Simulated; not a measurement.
# H₂Br (doublet): correlated methods under varied settings at distance H1–H2 along a hydrogen transfer = 0.880 Å

What do other methods, bases and active spaces give for H₂Br (doublet) at this geometry, and how long do they take?

Computed with an electronic-structure code, Gaussian basis. Level: the settings change from run to run.

**1. The geometry**

The geometry derives from fragments relaxed apart (PBE0/def2-TZVP) and kept rigid, so it is no stationary point. A hydrogen atom is moved between rigid fragments. No spin-orbit coupling is included. The filled d shell of Br may be among the frozen orbitals whatever the setting's name suggests; the logs give the count.

3 atoms, charge 0, spin multiplicity 2.

Atoms are counted from 1 here; the program's logs count them from 0.

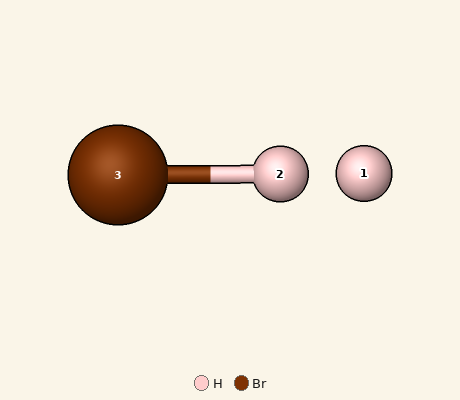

The structure; hydrogen pink, bromine brown; atoms are numbered from 1 in the order of the file.

**2. MP2 on UHF/6-31G**

in.yaml reads:

```yaml
crystal:
  periodic: [false, false, false]
  atoms:
    - {symbol: H, position_ang: [0.000000, 0.000000, -1.157000]}
    - {symbol: H, position_ang: [0.000000, 0.000000, -0.277000]}
    - {symbol: Br, position_ang: [0.000000, 0.000000, 1.434000]}
basis:
  gaussian: {orbitals: 6-31G}
magnetization: {spin_polarized: true, initial_magnetization: 1}
correlation: {method: mp2, electrons: outside_noble_gas}
```

Run with:

```
$ dft run in.yaml --threads 1 --pin off --events-out ev --progress --plain --max-ram 2393MiB
```

What it wrote:

```text
Functional definition: HF
  name "HF"
  cite "Fock, Z. Phys. 61, 126 (1930) doi:10.1007/BF01340294"
  parent pbe
  exchange = exact_x
  correlation = 0
323 factors; integrals over basis functions are off by at most 7.7e-4 eV
mean field evaluation 1: about -70017.7183 eV, gradient 7.4e0 eV
mean field evaluation 2: about -70017.7357 eV, gradient 7.4e0 eV
mean field evaluation 4: about -70018.3945 eV, gradient 1.4e0 eV
mean field evaluation 8: about -70018.4256 eV, gradient 1.7e-1 eV
mean field evaluation 16: about -70017.3193 eV, gradient 6.2e-1 eV
mean field evaluation 32: about -70017.7074 eV, gradient 3.6e0 eV
mean field evaluation 64: about -70018.4260 eV, gradient 3.4e-6 eV
mean field -70018.42603093 eV, -2573.1296964431 hartree, gradient 3.4e-6 eV, S^2 0.783681; 9 other end points of the search recorded, 0 dependent functions left out
14 core orbitals not correlated: weight in the atoms' cores, before any rotation towards them, 1.000 or more for the frozen orbitals, at most 0.000 for the correlated occupied ones
reference -70018.42603093 eV, -2573.1296964431 hartree; 5, 4 occupied and 14, 15 virtual orbitals, 323 factors
second order -1.27035961 eV of doubles, -0.00000000 eV of singles
Total energy: -70019.69639055 eV, -2573.1763812978 hartree
```

Wall time 1 s (1 thread of Arm Neoverse V1, shared host).

From the report: ⟨S²⟩ of the determinant 0.784 (pure doublet: 0.75).

**3. BCCD on UHF/6-31G**

in.yaml, as its differences from that of step 2:

```diff
@@ -7,4 +7,5 @@
 basis:
-  gaussian: {orbitals: 6-31G}
+  gaussian: {orbitals: 6-31G, fitting: {mean_field: def2-universal-jkfit}}
 magnetization: {spin_polarized: true, initial_magnetization: 1}
-correlation: {method: mp2, electrons: outside_noble_gas}
+correlation: {method: bccd, electrons: outside_noble_gas}
+output: {forces: true}
```

Same command.

What it wrote, shortened:

```text
Functional definition: HF
  name "HF"
  cite "Fock, Z. Phys. 61, 126 (1930) doi:10.1007/BF01340294"
  parent pbe
[...]
302 factors; integrals over basis functions are off by at most 6.0e-2 eV
[...]
mean field -70018.42288678 eV, -2573.1295808975 hartree, gradient 1.2e-6 eV, S^2 0.783676; 7 other end points of the search recorded, 0 dependent functions left out
determinant -70018.42288678 eV, -2573.1295808975 hartree, with singles and doubles -70020.06555420 eV, -2573.1899478117 hartree
determinant -70017.32269720 eV, -2573.0891496761 hartree, with singles and doubles -70018.87164214 eV, -2573.1460723527 hartree
14 core orbitals not correlated: weight in the atoms' cores, before any rotation towards them, 1.000 or more for the frozen orbitals, at most 0.000 for the correlated occupied ones
reference -70018.42288678 eV, -2573.1295808975 hartree; 5, 4 occupied and 14, 15 virtual orbitals, 302 factors
second order -1.26953877 eV of doubles, -0.00000000 eV of singles
cycle   1  -1.65454488 eV  change   -1.9e-1 eV  update   1.0e-2
[...]
cycle  10  -1.66030681 eV  change    1.6e-7 eV  update   2.9e-7
[...]
Total energy: -70020.08319359 eV, -2573.1905960473 hartree
Atom 0 at     0.000000     0.000000    -1.157000 Å, force     0.000000    -0.000000     1.239828 eV/Å
Atom 1 at     0.000000     0.000000    -0.277000 Å, force    -0.000000     0.000000    -2.799586 eV/Å
Atom 2 at     0.000000     0.000000     1.434000 Å, force     0.000000    -0.000000     1.559757 eV/Å
Dipole moment:    -0.000000     0.000000    -0.224433 e Å
```

Wall time 1.5 s (1 thread of Arm Neoverse V1, shared host).

From the report: ⟨S²⟩ of the determinant 0.784 (pure doublet: 0.75); correlation -1.6603 eV; largest double amplitude 0.08.

**4. CCSD(T)/STO-3G**

in.yaml reads:

```yaml
crystal:
  periodic: [false, false, false]
  atoms:
    - {symbol: H, position_ang: [0.000000, 0.000000, -1.157000]}
    - {symbol: H, position_ang: [0.000000, 0.000000, -0.277000]}
    - {symbol: Br, position_ang: [0.000000, 0.000000, 1.434000]}
basis:
  gaussian: {orbitals: STO-3G}
magnetization: {spin_polarized: false, initial_magnetization: 1}
hamiltonian: {xc: {name: r2SCAN}}
correlation: {method: ccsd_t, electrons: outside_noble_gas, diis_vectors: 2}
scf: {lower_state_search: off}
```

The command is unchanged.

What it wrote, shortened:

```text
Functional definition: r2SCAN
  name "r2SCAN"
  cite "Furness, Kaplan, Ning, Perdew & Sun, J. Phys. Chem. Lett. 11, 8208 (2020) doi:10.1021/acs.jpclett.0c02405"
  cite "Furness, Kaplan, Ning, Perdew & Sun, J. Phys. Chem. Lett. 11, 9248 (2020) doi:10.1021/acs.jpclett.0c03077"
  parent r2scan
[...]
197 factors; integrals over basis functions are off by at most 2.8e-5 eV
[...]
mean field -69312.14897996 eV, -2547.1744935515 hartree, gradient 1.3e-6 eV, S^2 0.750000; 0 other end points of the search recorded, 0 dependent functions left out
14 core orbitals not correlated: weight in the atoms' cores, before any rotation towards them, 1.000 or more for the frozen orbitals, at most 0.000 for the correlated occupied ones
reference -69272.03584291 eV, -2545.7003629545 hartree; 5, 4 occupied and 1, 2 virtual orbitals, 197 factors
second order -0.45423024 eV of doubles, -0.14295704 eV of singles
cycle   1  -0.81213313 eV  change   -2.1e-1 eV  update   4.3e-2
[...]
cycle   8  -0.93856016 eV  change    2.5e-6 eV  update   8.8e-6
perturbative correction -0.00044146 eV, -0.0000162234 hartree
Total energy: -69272.97484452 eV, -2545.7348706275 hartree
Checks for a lower state left out: stability, starts, cluster_reference, orbital_swaps, neighbouring_geometries, increment
```

Wall time 0.9 s (1 thread of Arm Neoverse V1, shared host).

From the report: correlation -0.9390 eV; T1 0.026; largest double amplitude 0.10. The orbitals are Kohn-Sham ones, so correlation energy and T1 don't compare with those on Hartree-Fock orbitals.

**5. HF/def2-SVP**

in.yaml reads:

```yaml
crystal:
  periodic: [false, false, false]
  atoms:
    - {symbol: H, position_ang: [0.000000, 0.000000, -1.157000]}
    - {symbol: H, position_ang: [0.000000, 0.000000, -0.277000]}
    - {symbol: Br, position_ang: [0.000000, 0.000000, 1.434000]}
basis:
  gaussian: {orbitals: def2-SVP}
magnetization: {spin_polarized: false, initial_magnetization: 1}
hamiltonian: {xc: hf}
output: {orbitals: {seedname: orbitals}}
```

The command is unchanged.

What it wrote:

```text
Functional definition: HF
  name "HF"
  cite "Fock, Z. Phys. 61, 126 (1930) doi:10.1007/BF01340294"
  parent pbe
  exchange = exact_x
  correlation = 0
407 factors; integrals over basis functions are off by at most 1.5e-3 eV
mean field evaluation 1: about -70019.0278 eV, gradient 7.6e0 eV
mean field evaluation 2: about -70019.0291 eV, gradient 7.6e0 eV
mean field evaluation 4: about -70019.4643 eV, gradient 1.1e0 eV
mean field evaluation 8: about -70019.4962 eV, gradient 1.1e-1 eV
mean field evaluation 16: about -70018.9712 eV, gradient 3.6e0 eV
mean field evaluation 32: about -70018.6024 eV, gradient 1.5e-1 eV
mean field evaluation 64: about -70019.4962 eV, gradient 1.1e-1 eV
mean field -70019.49666169 eV, -2573.1690413978 hartree, gradient 2.4e-5 eV, S^2 0.750000; 3 other end points of the search recorded, 0 dependent functions left out
reference -70019.49666169 eV, -2573.1690413978 hartree; 19, 18 occupied and 23, 24 virtual orbitals, 407 factors
Total energy: -70019.49666169 eV, -2573.1690413978 hartree
```

Wall time 0.63 s (1 thread of Arm Neoverse V1, shared host).

**6. CISDT/STO-3G**

in.yaml, as its differences from that of step 5:

```diff
@@ -7,5 +7,4 @@
 basis:
-  gaussian: {orbitals: def2-SVP}
+  gaussian: {orbitals: STO-3G}
 magnetization: {spin_polarized: false, initial_magnetization: 1}
-hamiltonian: {xc: hf}
-output: {orbitals: {seedname: orbitals}}
+correlation: {active_space: {ras: {orbitals: [4, 1, 1], electrons: 9, max_holes: 3, max_particles: 3}, fixed_orbitals: true}}
```

The command is unchanged.

What it wrote:

```text
Functional definition: HF
  name "HF"
  cite "Fock, Z. Phys. 61, 126 (1930) doi:10.1007/BF01340294"
  parent pbe
  exchange = exact_x
  correlation = 0
197 factors; integrals over basis functions are off by at most 2.8e-5 eV
mean field evaluation 1: about -69271.4080 eV, gradient 6.9e0 eV
mean field evaluation 2: about -69271.4144 eV, gradient 6.9e0 eV
mean field evaluation 4: about -69272.1296 eV, gradient 1.1e0 eV
mean field evaluation 8: about -69272.1705 eV, gradient 1.9e-5 eV
mean field evaluation 16: about -69271.4927 eV, gradient 5.3e-5 eV
mean field evaluation 32: about -69271.4927 eV, gradient 8.7e-5 eV
mean field -69272.17052765 eV, -2545.7053125275 hartree, gradient 1.6e-6 eV, S^2 0.750000; 7 other end points of the search recorded, 0 dependent functions left out
reference -69272.17052765 eV, -2545.7053125275 hartree; 19, 18 occupied and 1, 2 virtual orbitals, 197 factors
state -69272.99254109 eV, -2545.7355209644 hartree
Total energy: -69272.99254109 eV, -2545.7355209644 hartree
```

Wall time 0.36 s (1 thread of Arm Neoverse V1, shared host).

From the report: 32 determinants.

**7. MRCISD+Q(9,6)/6-31G**

in.yaml reads:

```yaml
crystal:
  periodic: [false, false, false]
  atoms:
    - {symbol: H, position_ang: [0.000000, 0.000000, -1.157000]}
    - {symbol: H, position_ang: [0.000000, 0.000000, -0.277000]}
    - {symbol: Br, position_ang: [0.000000, 0.000000, 1.434000]}
basis:
  gaussian: {orbitals: 6-31G}
magnetization: {spin_polarized: false, initial_magnetization: 1}
correlation: {method: fic_mrcisd_q, electrons: outside_noble_gas, active_space: {window: {electrons: 9, orbitals: 6}, states: [{multiplicity: 2, weights: [1, 0.5]}, {multiplicity: 4, weights: [1]}], root: 1}}
scf: {lower_state_search: off}
```

Same command.

What it wrote, shortened:

```text
Functional definition: HF
  name "HF"
  cite "Fock, Z. Phys. 61, 126 (1930) doi:10.1007/BF01340294"
  parent pbe
[...]
493 factors; integrals over basis functions are off by at most 1.6e-7 eV
[...]
mean field -70018.22671484 eV, -2573.1223717117 hartree, gradient 2.3e-6 eV, S^2 0.750000; 0 other end points of the search recorded, 0 dependent functions left out
reference -70018.22671484 eV, -2573.1223717117 hartree; 19, 18 occupied and 14, 15 virtual orbitals, 493 factors
state -70018.71433504 eV, -2573.1402914234 hartree
state -70017.60517833 eV, -2573.0995306661 hartree
contracted CI cycle   1: correlation 0.00000000 eV, 0.0000000000 hartree, residual 1.02e1 eV
contracted CI cycle   2: correlation -1.29582580 eV, -0.0476207198 hartree, residual 1.74e0 eV
contracted CI cycle   3: correlation -1.34506805 eV, -0.0494303393 hartree, residual 3.52e-1 eV
[...]
contracted CI cycle   2: correlation -1.29247426 eV, -0.0474975529 hartree, residual 1.50e0 eV
contracted CI cycle   3: correlation -1.34221924 eV, -0.0493256472 hartree, residual 3.89e-1 eV
contracted CI cycle   4: correlation -1.34631741 eV, -0.0494762522 hartree, residual 1.39e-1 eV
contracted CI cycle   5: correlation -1.34680558 eV, -0.0494941923 hartree, residual 4.56e-2 eV
contracted CI cycle   6: correlation -1.34685946 eV, -0.0494961724 hartree, residual 1.71e-2 eV
contracted CI cycle   7: correlation -1.34686613 eV, -0.0494964173 hartree, residual 5.55e-3 eV
contracted CI cycle   8: correlation -1.34686681 eV, -0.0494964425 hartree, residual 1.98e-3 eV
contracted CI cycle   9: correlation -1.34686690 eV, -0.0494964455 hartree, residual 5.66e-4 eV
state -70009.20594609 eV, -2572.7908645746 hartree; corrected -70010.60236798 eV, -2572.8421821327 hartree
Total energy: -70018.90133375 eV, -2573.1471634994 hartree
Checks for a lower state left out: stability, starts, cluster_reference, orbital_swaps, neighbouring_geometries, increment
```

It took 1.5 s on 1 thread of Arm Neoverse V1, shared host.

From the report: 44 determinants; active occupations (of the averaged states) 2.00, 2.00, 1.92, 1.40, 1.26, 0.42.

**8. BCCD(T)/STO-3G**

in.yaml reads:

```yaml
crystal:
  periodic: [false, false, false]
  atoms:
    - {symbol: H, position_ang: [0.000000, 0.000000, -1.157000]}
    - {symbol: H, position_ang: [0.000000, 0.000000, -0.277000]}
    - {symbol: Br, position_ang: [0.000000, 0.000000, 1.434000]}
basis:
  gaussian: {orbitals: STO-3G}
magnetization: {spin_polarized: true, initial_magnetization: 1}
hamiltonian: {xc: {name: B3LYP}}
correlation: {method: bccd_t, electrons: outside_noble_gas}
accuracy: high
output: {forces: true}
```

Launched as before.

What it wrote:

```text
Functional definition: B3LYP
  name "B3LYP"
  cite "Stephens, Devlin, Chabalowski & Frisch, J. Phys. Chem. 98, 11623 (1994) doi:10.1021/j100096a001"
  cite "Becke, Phys. Rev. A 38, 3098 (1988) doi:10.1103/PhysRevA.38.3098"
  cite "Lee, Yang & Parr, Phys. Rev. B 37, 785 (1988) doi:10.1103/PhysRevB.37.785"
  cite "Vosko, Wilk & Nusair, Can. J. Phys. 58, 1200 (1980) doi:10.1139/p80-159"
  parameter a0 = 0.2
  parameter ax = 0.72
  parameter ac = 0.81
  exchange = (1 - a0 - ax)*slater_x + ax*b88_x + a0*exact_x
  correlation = (1 - ac)*vwn_rpa_c + ac*lyp_c
230 factors; integrals over basis functions are off by at most 2.2e-8 eV
mean field evaluation 1: about -69309.4631 eV, gradient 3.3e0 eV
mean field evaluation 2: about -69309.4524 eV, gradient 3.3e0 eV
mean field evaluation 4: about -69309.6030 eV, gradient 3.3e-1 eV
mean field evaluation 8: about -69309.6045 eV, gradient 2.4e-3 eV
mean field evaluation 16: about -69309.6045 eV, gradient 3.6e-9 eV
mean field -69309.60454982 eV, -2547.0809874684 hartree, gradient 2.8e-9 eV, S^2 0.755469; 2 other end points of the search recorded, 0 dependent functions left out
14 core orbitals not correlated: weight in the atoms' cores, before any rotation towards them, 1.000 or more for the frozen orbitals, at most 0.000 for the correlated occupied ones
reference -69272.19987973 eV, -2545.7063911966 hartree; 5, 4 occupied and 1, 2 virtual orbitals, 230 factors
second order -0.41805977 eV of doubles, -0.05582562 eV of singles
cycle   1  -0.65421418 eV  change   -1.8e-1 eV  update   3.9e-2
cycle   2  -0.75985487 eV  change   -1.1e-1 eV  update   1.7e-2
cycle   3  -0.76627861 eV  change   -6.4e-3 eV  update   4.7e-3
cycle   4  -0.76867503 eV  change   -2.4e-3 eV  update   8.8e-4
cycle   5  -0.76843831 eV  change    2.4e-4 eV  update   2.7e-4
cycle   6  -0.76814170 eV  change    3.0e-4 eV  update   1.2e-4
cycle   7  -0.76817048 eV  change   -2.9e-5 eV  update   3.0e-5
cycle   8  -0.76817302 eV  change   -2.5e-6 eV  update   4.7e-6
cycle   9  -0.76816892 eV  change    4.1e-6 eV  update   1.1e-6
cycle  10  -0.76816964 eV  change   -7.3e-7 eV  update   3.2e-7
cycle  11  -0.76816955 eV  change    9.5e-8 eV  update   4.6e-8
cycle  12  -0.76816953 eV  change    1.2e-8 eV  update   8.9e-9
cycle  13  -0.76816952 eV  change    1.1e-8 eV  update   2.1e-8
cycle  14  -0.76816954 eV  change   -1.2e-8 eV  update   7.4e-9
cycle  15  -0.76816953 eV  change    1.8e-9 eV  update  8.5e-10
cycle  16  -0.76816953 eV  change  -1.2e-10 eV  update  1.8e-10
perturbative correction -0.00019550 eV, -0.0000071846 hartree
the calculation of the forces begins
Total energy: -69272.96824477 eV, -2545.7346280909 hartree
Atom 0 at     0.000000     0.000000    -1.157000 Å, force     0.000000    -0.000000     2.087839 eV/Å
Atom 1 at     0.000000     0.000000    -0.277000 Å, force    -0.000000     0.000000    -4.024557 eV/Å
Atom 2 at     0.000000     0.000000     1.434000 Å, force    -0.000000     0.000000     1.936718 eV/Å
Dipole moment:     0.000000     0.000000    -0.081231 e Å
```

Run time: 3.1 s. Hardware: 1 thread of Arm Neoverse V1, shared host.

From the report: ⟨S²⟩ of the determinant 0.755 (pure doublet: 0.75); correlation -0.7684 eV; largest double amplitude 0.10.

**9. CCSDT(Q)/B on UHF/6-31G**

in.yaml reads:

```yaml
crystal:
  periodic: [false, false, false]
  atoms:
    - {symbol: H, position_ang: [0.000000, 0.000000, -1.157000]}
    - {symbol: H, position_ang: [0.000000, 0.000000, -0.277000]}
    - {symbol: Br, position_ang: [0.000000, 0.000000, 1.434000]}
basis:
  gaussian: {orbitals: 6-31G}
magnetization: {spin_polarized: true, initial_magnetization: 1}
correlation: {method: ccsdt_q_b, electrons: outside_noble_gas}
output: {forces: true}
```

Same command.

What it wrote, shortened:

```text
Functional definition: HF
  name "HF"
  cite "Fock, Z. Phys. 61, 126 (1930) doi:10.1007/BF01340294"
  parent pbe
[...]
493 factors; integrals over basis functions are off by at most 1.6e-7 eV
[...]
mean field -70018.42617273 eV, -2573.1297016539 hartree, gradient 1.6e-6 eV, S^2 0.783680; 7 other end points of the search recorded, 0 dependent functions left out
determinant -70018.42617273 eV, -2573.1297016539 hartree, with singles and doubles -70020.06874647 eV, -2573.1900651254 hartree
determinant -70017.32599459 eV, -2573.0892708529 hartree, with singles and doubles -70018.87473440 eV, -2573.1461859914 hartree
14 core orbitals not correlated: weight in the atoms' cores, before any rotation towards them, 1.000 or more for the frozen orbitals, at most 0.000 for the correlated occupied ones
reference -70018.42617273 eV, -2573.1297016539 hartree; 5, 4 occupied and 14, 15 virtual orbitals, 493 factors
second order -1.27045715 eV of doubles, -0.00000000 eV of singles
cycle   1  -1.51336592 eV  change   -2.4e-1 eV  update   4.3e-2
[...]
cycle  12  -1.68199186 eV  change    6.9e-8 eV  update   2.5e-7
perturbative correction -0.00000278 eV, -0.0000001023 hartree
[...]
Total energy: -70020.10816737 eV, -2573.1915138169 hartree
Atom 0 at     0.000000     0.000000    -1.157000 Å, force    -0.000000    -0.000000     1.219838 eV/Å
Atom 1 at     0.000000     0.000000    -0.277000 Å, force     0.000000    -0.000000    -2.765280 eV/Å
Atom 2 at     0.000000     0.000000     1.434000 Å, force    -0.000000     0.000000     1.545442 eV/Å
Dipole moment:     0.000000     0.000000    -0.224367 e Å
```

It took 15 s on 1 thread of Arm Neoverse V1, shared host.

From the report: ⟨S²⟩ of the determinant 0.784 (pure doublet: 0.75); correlation -1.6820 eV; T1 0.012; largest double amplitude 0.08.

**10. All runs side by side**

Where basis and cores are those of an earlier FCI/6-31G run (-70020.1079 eV), and the state is the same kind, the miss against it is given.

| level | correlated | functions | energy (eV) | from FCI (meV) | time |
| --- | --- | --- | --- | --- | --- |
| MP2 on UHF/6-31G | outside noble gas | 33 | -70019.6964 | 411.5 | 1 s |
| BCCD on UHF/6-31G | outside noble gas | 33 | -70020.0832 | 24.7 | 1.5 s |
| CCSD(T)/STO-3G (on r2SCAN orbitals) | outside noble gas | 20 | -69272.9748 |  | 0.9 s |
| HF/def2-SVP |  | 42 | -70019.4967 |  | 0.63 s |
| CISDT/STO-3G | outside noble gas | 20 | -69272.9925 |  | 0.36 s |
| MRCISD+Q(9,6)/6-31G (excited root 1 of an average) | outside noble gas | 33 | -70018.9013 |  | 1.5 s |
| BCCD(T)/STO-3G (on B3LYP orbitals) | outside noble gas | 20 | -69272.9682 |  | 3.1 s |
| CCSDT(Q)/B on UHF/6-31G | outside noble gas | 33 | -70020.1082 | -0.3 | 15 s |

**11. What came out**

| quantity | value |
| --- | --- |
| runs | 8 |
| quickest | CISDT/STO-3G, 0.36 s |
| slowest | CCSDT(Q)/B on UHF/6-31G, 15 s |

Total energies in different bases, with other cores or another treatment of relativity can't be set against each other. CCSDT(Q)/B on UHF/6-31G took 40 times as long as CISDT/STO-3G; the jobs differ in more than the method. Among the correlated runs with a miss given, it spans -0 to +412 meV.
